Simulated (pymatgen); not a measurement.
# CoGe in two crystal structures

CoGe is shown here in two structures: cubic P2₁3 with a = 4.579 Å, and monoclinic C2/m with a = 11.626 Å, b = 3.710 Å, c = 4.872 Å and β = 99.5°; both cells were computed by DFT. Both are simulations from the crystal structure: Cu Kα radiation (1.5418 Å), from 10° to 60°, kinematic theory, a B factor of 0.9 Å². Lines under 2 % of the strongest are left out.

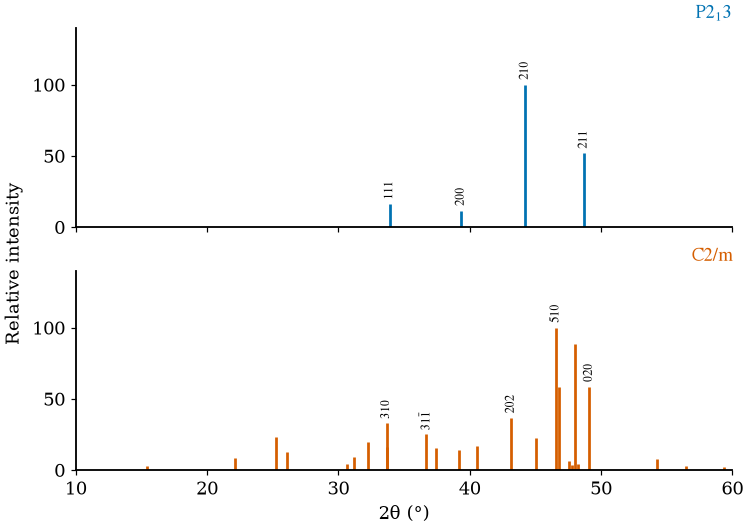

A line at 44.23° (100 %) points to P2₁3: C2/m has none within 0.6° of it. A line at 46.56° (100 %) points to C2/m: P2₁3 has none within 0.6° of it. The P2₁3 form takes 12.0 Å³ an atom, the C2/m form 13.0 Å³. The simulation doesn't tell which of the two is stable.

Wall times of the underlying runs (pymatgen, X-ray powder pattern, CoGe): 2 runs, 1.2 to 1.3 s each, on 1 thread of Arm Neoverse V2, shared host.
